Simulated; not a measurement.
# Quasiparticle gap of GaP (P6_3mc)

Aim: the quasiparticle gap of GaP (P6_3mc), starting from r2SCAN.

Main program and level: unnamed code; r2SCAN, then G0W0 on it, plane waves, PAW.

## 1. Set-up

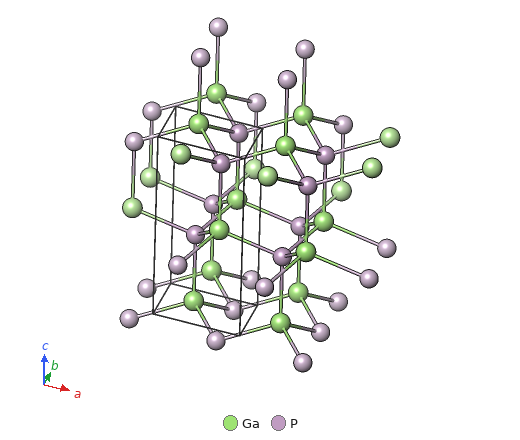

The starting structure, seen slightly off an axis (gallium green, phosphorus pink). 2×2×1 cells are drawn. Some periodic images of atoms are drawn too.

The cell and positions are those that the Materials Project relaxed with its own functionals (PBE, PBE+U or r2SCAN), kept fixed. This is not the form that GaP usually takes at ambient conditions.

The logs state that the PAW files were generated under PBE.

## 2. The r2SCAN band structure

Levels along a band path and on the mesh show where this functional puts the band edges.

This step: DFT, r2SCAN, plane waves, PAW; PAW set soft_1.

input.yaml reads:

```yaml
crystal:
  lattice:
    - [3.8417188846, 0.0, 0.0]
    - [-1.9208594423, 3.3270261483, 0.0]
    - [0.0, 0.0, 6.33293273]
  atoms:
    - { symbol: Ga, position: [0.66666667, 0.33333333, 0.50005449] }
    - { symbol: Ga, position: [0.33333333, 0.66666667, 5.449e-05] }
    - { symbol: P, position: [0.66666667, 0.33333333, 0.87394551] }
    - { symbol: P, position: [0.33333333, 0.66666667, 0.37394551] }
kpoints:
  mp_grid: { grid: [12, 12, 4] }
  band_path:
    path:
      - [[0.0, 0.0, 0.0], [0.5, 0.0, 0.0], [0.33333333, 0.33333333, 0.0], [0.0, 0.0, 0.0], [0.0, 0.0, 0.5], [0.5, 0.0, 0.5], [0.33333333, 0.33333333, 0.5], [0.0, 0.0, 0.5]]
      - [[0.5, 0.0, 0.5], [0.5, 0.0, 0.0]]
      - [[0.33333333, 0.33333333, 0.5], [0.33333333, 0.33333333, 0.0]]
    npoints: 10
hamiltonian:
  xc: r2scan
  pseudopotentials: { kind: paw, paw: { folder: soft_1 } }
scf:
  occupations: { method: fermi_dirac, width: 0.02 }
  n_extra_bands: 5
output:
  eigenvalues: true
  write_density: true
  write_potential: true
  elf: true
  volumetric_format: npy
```

Command:

```sh
$ dft run input.yaml --threads 3 --pin off --max-ram 92160MiB --backend cuda --events-out ev --progress --plain --runs-dir out --devices 1 --max-vram 13GiB
```

Numbers of over 12 decimals in the logs are rounded to 6 here.

The log of the run:

```text
scf.n_extra_bands = 5 over 18 filled bands (N_el = 36.0): the run solves 23 bands
GPUs: using 1 of 1 available (devices: 1).
Engine: dft, x86_64-unknown-linux-gnu
Pseudopotentials: kind: paw
Pseudopotential: Ga, paw, valence charge 13, recommended cutoff 500 eV (meta_gga), soft_1/Ga.paw
Pseudopotential: P, paw, valence charge 5, recommended cutoff 500 eV (meta_gga), soft_1/P.paw
Functional definition: r2SCAN
  parameter k0 = 0.174
  parameter k1 = 0.065
  parameter a1 = 4.9479
  exchange = r2scan_x(k0 = k0, k1 = k1, a1 = a1)
  correlation = r2scan_c
device memory: the entry about to start is reckoned to put 3.1 GiB on a device that reports 49.4 GiB free (of which the cap on the GPU budget leaves the run 13.0 GiB)
GPU FFT provider: cuFFT
GPU libraries: cuBLAS 13.8.2, cuFFT 12.4.0, cuSOLVER 12.3.4
Crystal: 4 atoms, lattice volume = 80.944 Å³
Basis set: ecut = 500 eV, 2033 PW (Γ), exchange–correlation on 120×120×192 points (64 copies of the dense FFT grid, shifted against one another)
Bands: 23, of which v1, the nominal top of the filled ones, is band 18 counted from 1 (17 counted from 0)
Symmetry: 12 space group operations
Space group: P63mc (ITA 186), of the structure as read, at distance tolerance 4.3e-5 Å
k-points: 57 of 576 (time reversal used)
Non-local potential: Ga, projectors of the file, l = 0: 2, l = 1: 2, l = 2: 3, l = 3: 1
Non-local potential: P, projectors of the file, l = 0: 2, l = 1: 2, l = 2: 1
PAW form: soft (Blöchl's): semilocal exchange-correlation on the pseudo side does not see the compensation charge
PAW frozen core: Ga, regenerated for the run's functional (the file was generated under x = pbe(κ = 0.804, μ = 0.219515), c = pbe(β = 0.066725))
PAW frozen core: P, regenerated for the run's functional (the file was generated under x = pbe(κ = 0.804, μ = 0.219515), c = pbe(β = 0.066725))
PAW one-centre angular grid: Ga, 590 points (default); XC on 160 Gauss nodes
PAW one-centre angular grid: P, 302 points (default); XC on 160 Gauss nodes
Initial density: superposition of atomic densities (chi_scale 0.1, normalization cell, long waves kept (reshape's long-wave potential 0.00 eV rms))
Initial wavefunctions: pseudopotential atomic-orbital guess
GPU buffer pool allocated for 43200 grid points (all kernels)
GPU transforms: local potential and band sums: pruned to the plane-wave sphere, on 30×30×48
Functional: x = r2scan, c = r2scan; τ floored in thin density (d = 2e-4 eV/Å³)
SCF iter   1: F=—  HF=-9100.941589 eV  |F-HF|=—  |Δ(HF+E_count)|=         —  Δρ=5.02e-2  dr2=1.35e0  dr2_τ=3.44e-2  ethr=3.10e-3  ⟨swp⟩=7.4  Hψ=7191  notcnv=0
preconditioner: auto → Resta (q_TF=auto, 2.384 Å⁻¹)  ε∞=3.7  [insulator: Δε(μ)=1.815 eV  Ē_g=14.964 eV  σ=0.020 eV  W_gap=1.00  n_scr=22 (ndim 8)  ℏωp=24.8 eV  f_vac=0.000  D(μ)=0.00/eV (n_scr^D=0)  ε∞_Penn≈3.7]
SCF iter   2: F=—  HF=-9100.910768 eV  |F-HF|=—  |Δ(HF+E_count)|=   3.08e-2  Δρ=2.83e-2  dr2=4.34e-1  dr2_τ=2.32e-3  ethr=3.10e-3  ⟨swp⟩=2.0  Hψ=1995  notcnv=0  defer=57
SCF iter   3: F=—  HF=-9100.944850 eV  |F-HF|=—  |Δ(HF+E_count)|=   3.41e-2  Δρ=3.40e-3  dr2=1.36e-2  dr2_τ=3.09e-4  ethr=1.20e-3  ⟨swp⟩=2.6  Hψ=1817  notcnv=0  defer=57
SCF iter   4: F=—  HF=-9100.945131 eV  |F-HF|=—  |Δ(HF+E_count)|=   2.81e-4  Δρ=2.34e-3  dr2=2.39e-3  dr2_τ=2.48e-5  ethr=3.77e-5  ⟨swp⟩=3.0  Hψ=2655  notcnv=0  defer=57
SCF iter   5: F=—  HF=-9100.944141 eV  |F-HF|=—  |Δ(HF+E_count)|=   9.90e-4  Δρ=6.63e-4  dr2=4.19e-4  dr2_τ=7.40e-6  ethr=6.64e-6  ⟨swp⟩=2.0  Hψ=2508  notcnv=0  defer=57
SCF iter   6: F=—  HF=-9100.944159 eV  |F-HF|=—  |Δ(HF+E_count)|=   1.73e-5  Δρ=1.47e-4  dr2=2.91e-5  dr2_τ=1.97e-7  ethr=1.16e-6  ⟨swp⟩=2.0  Hψ=2214  notcnv=0  defer=57
SCF iter   7: F=—  HF=-9100.944265 eV  |F-HF|=—  |Δ(HF+E_count)|=   1.06e-4  Δρ=3.22e-5  dr2=9.20e-7  dr2_τ=8.85e-9  ethr=8.09e-8  ⟨swp⟩=2.0  Hψ=2305  notcnv=0  defer=57
SCF iter   8: F=-9100.944265 eV  HF=-9100.944265 eV  |F-HF|=3.62e-9  |Δ(HF+E_count)|=   4.51e-7  Δρ=5.88e-6  dr2=1.80e-8  dr2_τ=1.99e-10  ethr=2.78e-10  ⟨swp⟩=9.2  Hψ=5256  notcnv=0
SCF 1 converged in 8 iterations: F = -9100.944265 eV  dr2 = 1.80e-8
  greatest PAW one-centre occupation: 0.993 electrons in one spin orbital (limit 2), on the Ga atom at site 0 (counted from 0), in its partial waves of l = 2
device memory: the entry about to start is reckoned to put 3.4 GiB on a device that reports 48.8 GiB free (of which the cap on the GPU budget leaves the run 13.0 GiB)
NSCF: frozen V_eff on 93 k-points, pencils in batches of 32, up to order 104
SCF converged after 8 iterations
Free energy (F): -9100.944265 eV
Harris-Foulkes:  -9100.944265 eV  (|F-HF|=3.62e-9)
Internal energy: -9100.944265 eV  (E = F + TS)
E sigma→0 (E₀):  -9100.944265 eV
Fermi energy:    7.863897 eV
--- Per-component energies (eV) ---
  E_band       = -135.532284
  E_kinetic    = 360.244345
  E_local      = -3360.197982  (includes V_loc(G=0)·N_el)
  E_nonlocal   = -117.950287
  E_hartree    = 2039.197028
  E_xc         = -251.457731
  E_vxc        = -246.248917  (∫ρ·V_xc dr)
  E_paw        = -5146.355529  (= ΣΔE_a)
  E_vpaw       = -861.553299  (= ΣTr[D̂ρ^β])
  E_aug_tail   = 0.000064  (compensation charges beyond the density's cutoff)
  E_vtau       = 11.778313  (kinetic-family band-sum trace: ∫τ·v_τ [+ j·A + Jᵃ·Aᵃ] dr)
  E_ewald      = -2622.936358
  E_core_change = -1.487815  (= ΣΔE_core)
  E_smearing   = -0.000000  (= −TS)
  E_closure    = -0.000000  (closes the sum)
  Σ components = -9100.944265   (vs F -9100.944265, Δ=0.00e0)
--- Band table (eV; the first three rows and the last of 57) ---
  k-point 0: bands = [... 14 lower, 5.6886, 6.7993, 6.9906, 6.9906, 8.7295, 9.3706, 10.9123, 10.9123, ... 1 higher]
  k-point 1: bands = [... 14 lower, 5.8426, 5.8426, 6.7495, 6.7495, 8.9368, 10.1671, 11.1337, 11.1337, ... 1 higher]
  k-point 2: bands = [... 14 lower, 6.2551, 6.2551, 6.2551, 6.2551, 9.5277, 9.5277, 11.7148, 11.7148, ... 1 higher]
  k-point 56: bands = [... 14 lower, 2.8822, 2.8822, 5.1598, 5.1598, 9.8099, 9.8099, 12.1217, 12.1217, ... 1 higher]
```

The job ended after 9.8 s (1 × NVIDIA H100 80GB HBM3 (shared by 6 runs) with 3 threads of AMD EPYC 7R13 (Zen 3), shared host; peak memory 1 GiB; 5.4 s of CPU time).

Numbers from this step:

* filled bands: 18
* gap: 1.739 eV
* valence top at: Γ
* conduction bottom at: Γ
* least direct gap: 1.739 eV

Over mesh and path the gap is 1.739 eV, direct, at k = Γ.

Electronic bands along the path, in eV, zero at the top of the highest nominally filled band:

| point | band 15 | band 16 | band 17 | band 18 | band 19 | band 20 | band 21 | band 22 |
| --- | --- | --- | --- | --- | --- | --- | --- | --- |
| Γ | -1.30 | -0.19 | 0.00 | 0.00 | 1.74 | 2.38 | 3.92 | 3.92 |
| M | -4.35 | -2.88 | -2.55 | -1.27 | 1.78 | 3.26 | 4.08 | 4.94 |
| K | -4.86 | -3.24 | -3.24 | -2.99 | 2.43 | 5.43 | 5.43 | 7.21 |
| Γ | -1.30 | -0.19 | 0.00 | 0.00 | 1.74 | 2.38 | 3.92 | 3.92 |
| A | -0.74 | -0.74 | -0.74 | -0.74 | 2.54 | 2.54 | 4.72 | 4.72 |
| L | -2.27 | -2.27 | -2.20 | -2.20 | 1.98 | 1.98 | 3.34 | 3.34 |
| H | -4.11 | -4.11 | -1.83 | -1.83 | 2.82 | 2.82 | 5.13 | 5.13 |
| A | -0.74 | -0.74 | -0.74 | -0.74 | 2.54 | 2.54 | 4.72 | 4.72 |
| jump to L | -2.27 | -2.27 | -2.20 | -2.20 | 1.98 | 1.98 | 3.34 | 3.34 |
| M | -4.35 | -2.88 | -2.55 | -1.27 | 1.78 | 3.26 | 4.08 | 4.94 |
| jump to H | -4.11 | -4.11 | -1.83 | -1.83 | 2.82 | 2.82 | 5.13 | 5.13 |
| K | -4.86 | -3.24 | -3.24 | -2.99 | 2.43 | 5.43 | 5.43 | 7.21 |

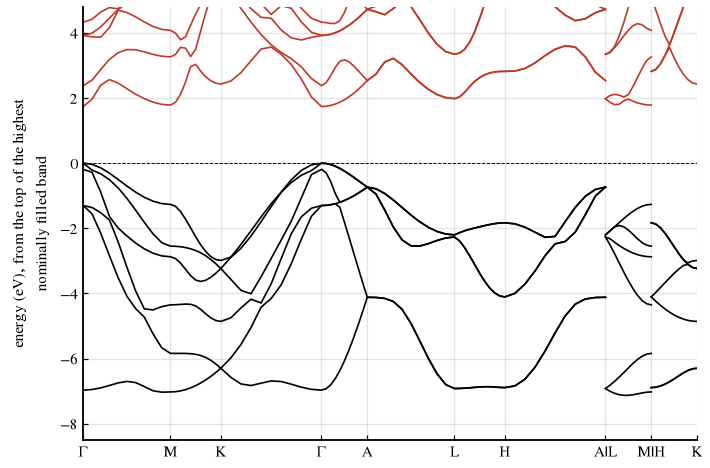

Electronic bands along the path; lines of filled and empty bands in two colours.

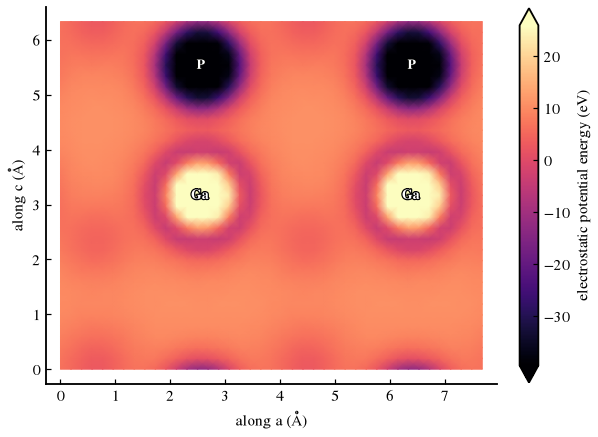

Electrostatic potential energy in the ac plane at fractional y = 0.333, with atoms of Ga and P within 0.2 Å of it. With pseudopotentials it is smooth inside the atoms' cores, unlike the true potential.

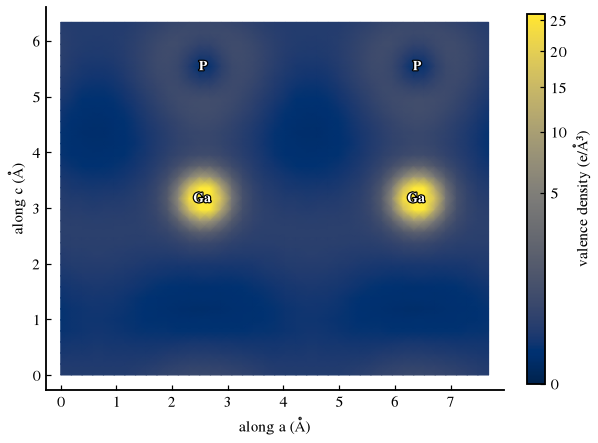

Valence density in the ac plane at fractional y = 0.333, with atoms of Ga and P within 0.2 Å of it. It is the smooth field of the valence electrons, not physical close to the nuclei. The colour scale is stretched toward low values.

## 3. G0W0 on the 6×6×4 mesh

G0W0 replaces the xc potential by a self-energy built once from the orbitals of the start. Levels are corrected in the window of bands that the input names, at points of the mesh.

This step: G0W0 on r2SCAN, plane waves, PAW; PAW set soft_1.

input.yaml, the sections that differ from step 2:

```yaml
kpoints:
  mp_grid: { grid: [6, 6, 4] }
scf:
  occupations: { method: fixed }
gw:
  n_empty_bands: 519
  ecut_chi: 200.0
  qp_bands: [v2, c2]
  qp_kpoints: band_edges
  screening: { model: contour_deformation }
# crystal, hamiltonian: as in step 2
# output: removed
```

The log of the run:

```text
GPUs: using 1 of 1 available (devices: 1).
[...]
GPU FFT provider: cuFFT
GPU libraries: cuBLAS 13.8.2, cuFFT 12.4.0, cuSOLVER 12.3.4
Crystal: 4 atoms, lattice volume = 80.944 Å³
Basis set: ecut = 500 eV, 2033 PW (Γ), exchange–correlation on 120×120×192 points (64 copies of the dense FFT grid, shifted against one another)
Bands: 22, of which v1, the nominal top of the filled ones, is band 18 counted from 1 (17 counted from 0)
Symmetry: 12 space group operations
[...]
k-points: 21 of 144 (time reversal used)
[...]
GPU buffer pool allocated for 43200 grid points (all kernels)
[...]
SCF iter   1: F=—  HF=-9100.929202 eV  |F-HF|=—  |Δ(HF+E_count)|=         —  Δρ=5.03e-2  dr2=1.36e0  dr2_τ=3.46e-2  ethr=3.10e-3  ⟨swp⟩=5.0  Hψ=1962  notcnv=0  defer=40
[...]
SCF iter   8: F=-9100.929644 eV  HF=-9100.929644 eV  |F-HF|=2.41e-9  |Δ(HF+E_count)|=   4.87e-7  Δρ=6.25e-6  dr2=2.13e-8  dr2_τ=2.32e-10  ethr=2.78e-10  ⟨swp⟩=5.1  Hψ=2136  notcnv=0
SCF 1 converged in 8 iterations: F = -9100.929644 eV  dr2 = 2.13e-8
[...]
NSCF: frozen V_eff on 21 k-points, pencils in batches of 32, up to order 88
the band table was solved once the SCF had ended and its energy, with any forces and stress, was formed, with the checks that follow a solve (2429 applications of the Hamiltonian). They found nothing against the state; the energy, forces and stress were not computed again (output.eigenvalues in the input reference)
[...]
NSCF: frozen V_eff on 21 k-points
G₀W₀ screening: q 1/21
[... further progress lines ...]
SCF converged after 8 iterations
Free energy (F): -9100.929644 eV
[...]
Internal energy: -9100.929644 eV  (E = F + TS)
E sigma→0 (E₀):  -9100.929644 eV
Fermi energy:    6.993960 eV
[...]
--- Band table (eV; the first three rows and the last of 21) ---
  k-point 0: bands = [... 14 lower, 5.6913, 6.8031, 6.9940, 6.9940, 8.7318, 9.3735, 10.9137, 10.9137]
  k-point 1: bands = [... 14 lower, 5.8454, 5.8454, 6.7527, 6.7527, 8.9390, 10.1699, 11.1353, 11.1353]
  k-point 2: bands = [... 14 lower, 6.2581, 6.2581, 6.2581, 6.2581, 9.5300, 9.5300, 11.7165, 11.7165]
  k-point 20: bands = [... 14 lower, 2.8846, 2.8846, 5.1629, 5.1629, 9.8113, 9.8113, 12.1229, 12.1229]
--- G₀W₀: contour deformation, 7 samples at zero and on the imaginary axis and 1 off it, 144 q-points, 519 empty bands' worth ---
  eigenvalues of the whole cell's RPA ε∞ on this k-mesh (on a slab, of 1 + 4πα/V) = 8.6720, 9.3702, 9.3702; static W/v taken at q = 0 is 0.108957
  bands read: the sum over 537 bands ends inside a degenerate multiplet in 9 slots, whose members it reads at an even weight; the widest, k=2: bands 535 to 538 (counted from 1) at 3/4 each
  gw.qp_kpoints: band_edges: 14 of 21 stored k-points solved, in 1 pass; an edge of the gap read off the rows below is read off those points alone
    valence top: of the k-points left out ik 4 came nearest to being solved in a further pass, in band 18 (counted from 1, as in the quasiparticle table): it holds the edge there only if its correction is more favourable than any solved in that band by at least 0.651 eV; those differ by 0.042 eV
    conduction bottom: of the k-points left out ik 4 came nearest to being solved in a further pass, in band 19 (counted from 1, as in the quasiparticle table): it holds the edge there only if its correction is more favourable than any solved in that band by at least 0.737 eV; those differ by 0.143 eV
    ik  band        ε_KS         Σx   Σc(E_QP)       V_xc       Z   E_QP_lin       E_QP  E_QP is
     0    17      6.9940   -17.2038     1.0707   -15.6137  0.7770     6.4722     6.4745  root
     0    18      6.9940   -17.2038     1.0707   -15.6137  0.7770     6.4722     6.4745  root
     0    19      8.7318    -9.2411    -3.9516   -13.2498  0.7946     8.7888     8.7888  root
     0    20      9.3735   -10.5660    -4.2448   -14.8290  0.7891     9.3916     9.3916  root
     1    17      6.7527   -17.0569     1.1413   -15.3903  0.7763     6.2249     6.2274  root
     1    18      6.7527   -17.0569     1.1413   -15.3903  0.7763     6.2249     6.2274  root
     1    19      8.9390    -9.1465    -4.0055   -13.2139  0.7939     9.0009     9.0009  root
     1    20     10.1699    -9.8389    -4.3698   -14.2887  0.7842    10.2498    10.2498  root
     2    17      6.2581   -16.8359     1.2932   -15.0048  0.7743     5.7174     5.7203  root
     2    18      6.2581   -16.8359     1.2932   -15.0048  0.7743     5.7174     5.7203  root
     2    19      9.5300    -8.9882    -4.1634   -13.2294  0.7911     9.6078     9.6077  root
     2    20      9.5300    -8.9882    -4.1634   -13.2294  0.7911     9.6078     9.6077  root
     3    17      6.4093   -16.6986     1.1310   -15.0430  0.7766     5.8822     5.8848  root
     3    18      6.6246   -17.0001     1.1820   -15.2882  0.7759     6.0921     6.0948  root
     3    19      9.5407    -8.4457    -4.0491   -12.5813  0.7913     9.6273     9.6272  root
     3    20     10.2612    -9.7068    -4.3050   -14.0802  0.7828    10.3296    10.3295  root
     5    17      5.7849   -16.5428     1.4211   -14.5805  0.7716     5.2404     5.2437  root
     5    18      5.7849   -16.5428     1.4211   -14.5805  0.7716     5.2404     5.2437  root
     5    19     10.1662    -8.2775    -4.2170   -12.5905  0.7874    10.2623    10.2622  root
     5    20     10.1662    -8.2775    -4.2170   -12.5905  0.7874    10.2623    10.2622  root
     6    17      5.3006   -15.9323     1.4265   -13.9686  0.7702     4.7599     4.7634  root
     6    18      5.9945   -16.7486     1.3933   -14.8121  0.7725     5.4481     5.4513  root
     6    19      9.0161    -7.8021    -3.8440   -11.6742  0.7970     9.0441     9.0441  root
     6    20     10.4356    -8.8673    -4.3958   -13.3565  0.7830    10.5291    10.5290  root
     7    17      5.4605   -16.3574     1.4700   -14.3481  0.7699     4.9178     4.9212  root
     7    18      5.6832   -16.5553     1.4771   -14.5334  0.7706     5.1349     5.1383  root
     7    19      8.8807    -7.9441    -3.8381   -11.8130  0.7980     8.9115     8.9115  root
     7    20      9.8344    -8.1020    -4.1360   -12.2872  0.7913     9.8836     9.8835  root
     8    17      5.0774   -16.3080     1.6693   -14.0889  0.7656     4.5237     4.5277  root
     8    18      5.0774   -16.3080     1.6693   -14.0889  0.7656     4.5237     4.5277  root
     8    19      9.3249    -8.0349    -3.9381   -12.0096  0.7951     9.3615     9.3615  root
     8    20      9.3249    -8.0349    -3.9381   -12.0096  0.7951     9.3615     9.3615  root
     9    17      4.4450   -15.5153     1.7391   -13.2222  0.7620     3.8864     3.8910  root
     9    18      5.7273   -16.6684     1.4847   -14.6358  0.7707     5.1760     5.1794  root
     9    19      8.7754    -7.6027    -3.8062   -11.4235  0.7991     8.7900     8.7900  root
     9    20     10.2564    -8.5697    -4.3183   -12.9738  0.7861    10.3423    10.3422  root
    10    17      4.9405   -15.9704     1.6133   -13.8090  0.7662     4.3886     4.3925  root
    10    18      5.4088   -16.4799     1.5726   -14.3583  0.7685     4.8562     4.8598  root
    10    19      8.9581    -7.6792    -3.8545   -11.5547  0.7979     8.9791     8.9791  root
    10    20      9.0962    -8.3312    -3.8851   -12.2349  0.7960     9.1147     9.1147  root
[...]
17    17      4.9527   -16.2109     1.6339   -14.0370  0.7654     4.4089     4.4126  root
    17    18      4.9527   -16.2109     1.6339   -14.0370  0.7654     4.4089     4.4126  root
    17    19      9.7670    -8.4642    -4.0375   -12.5523  0.7913     9.8177     9.8176  root
    17    20      9.7670    -8.4642    -4.0375   -12.5523  0.7913     9.8177     9.8176  root
    18    17      3.7567   -15.8100     2.1060   -13.1536  0.7494     3.2008     3.2064  root
    18    18      4.0053   -15.9489     2.0847   -13.3030  0.7523     3.4385     3.4441  root
    18    19      9.4206    -6.1174    -3.7951    -9.8657  0.8023     9.3738     9.3738  root
    18    20     12.4203    -8.8476    -5.2132   -14.2292  0.7455    12.5892    12.5886  root
    20    17      5.1629   -16.3959     1.6001   -14.2551  0.7668     4.6185     4.6222  root
    20    18      5.1629   -16.3959     1.6001   -14.2551  0.7668     4.6185     4.6222  root
    20    19      9.8113    -8.3315    -4.1150   -12.5204  0.7919     9.8852     9.8852  root
    20    20      9.8113    -8.3315    -4.1150   -12.5204  0.7919     9.8852     9.8852  root
```

Run time: 44 s. Hardware: 1 × NVIDIA H100 80GB HBM3 (shared by 6 runs) with 3 threads; peak memory 2.5 GiB; 74 s of CPU time.

Numbers from this step:

| Item | Value |
| --- | --- |
| bands summed | 537 |
| RPA ε∞ on this mesh (eigenvalues) | 8.672, 9.370, 9.370 |
| plane waves in the screening matrix | 549 |
| q-points in the mesh | 144 |
| G0W0 gap over the corrected points | 2.314 eV |
| k of the valence top | 0, 0, 0 |
| k of the conduction bottom | 0, 0, 0 |
| starting gap on the mesh | 1.738 eV |
| Z at the valence top | 0.7770 |
| Z at the conduction bottom | 0.7946 |
| least direct G0W0 gap over the corrected points | 2.314 eV |

Over 14 of 21 irreducible mesh points the G0W0 gap is 2.314 eV, direct, at k = Γ. The r2SCAN gap of this run on the mesh is 1.738 eV. The two states that bound the G0W0 gap lie that far apart at the start, so the correction of the gap is 2.314 − 1.738 = +0.576 eV. The start of this run differs from the step before in mesh (12×12×4 and 6×6×4).

Labels follow the order of the start: v1 is the top filled band, c1 the lowest empty one; levels that stay degenerate share a row, the window can cut a multiplet, doubted levels are not marked in this list, bands outside the window were not corrected, and the list may be a part of the corrected levels. Levels before and after the correction, in eV, zero at the valence-band top of each column:

|  | conduction bottom | valence top |
| --- | --- | --- |
| Kohn-Sham | 1.74 | 0.00 |
| G0W0 | 2.31 | 0.00 |

|  | level | occupation | energy (eV) |
| --- | --- | --- | --- |
| Kohn-Sham | Γ v2-v1 | 2 | 0.000 |
| Kohn-Sham | Γ c1 | 0 | 1.738 |
| Kohn-Sham | Γ c2 | 0 | 2.380 |
| G0W0 | Γ v2-v1 | 2 | 0.000 |
| G0W0 | Γ c1 | 0 | 2.314 |
| G0W0 | Γ c2 | 0 | 2.917 |

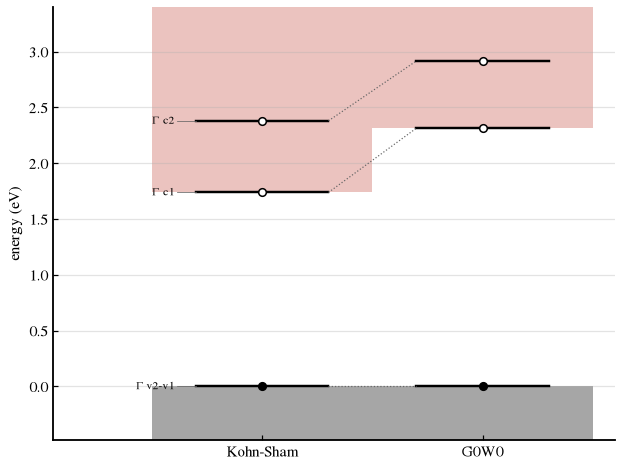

Levels before and after the correction. Shaded: valence and conduction bands. Filled marks are occupied levels, open marks empty ones.

The parts of the quasiparticle energy for the two states that bound the G0W0 gap, in eV on the run's own scale (QP = start + Σx + Σc − Vxc, with Σc at the quasiparticle energy):

| edge | k | band | start | Σx | Σc | Vxc | Z | QP |
| --- | --- | --- | --- | --- | --- | --- | --- | --- |
| valence top | Γ | 17 | 6.994 | −17.204 | 1.071 | −15.614 | 0.777 | 6.474 |
| conduction bottom | Γ | 19 | 8.732 | −9.241 | −3.952 | −13.250 | 0.795 | 8.789 |

(Part 1 of 2 ends here.)

[Paths, hosts, dates, memory and timing lines, banners, echoed tables and standing remarks are left out of the program output.]

[Logs are printed without paths, hosts, clocks, repeated set-up lines and the standing remarks that a program may print on its own settings, such as how far it seeks lower states.]

[Runs of the session that timed out or met a known fault of the program may be left out.]

[Cells called generated may have been cut or substituted from an entry of the Crystallography Open Database or the Materials Project.]

[Hosts, paths, dates, database ids (printed as entryN), source tags and the programs' standing remarks are cut or masked in the printed files.]

[Where an RPA ε∞ is given, it is that of the G0W0 mesh and is not shown converged in it. Names of k-points follow the symmetry that the program found, which can be lower than the space group named. Band edges on a path are those of the sampled points; other points can move an edge, and change direct to indirect where valleys lie close.]

[Hybrid gaps are those of their k-mesh and are not shown converged in it.]
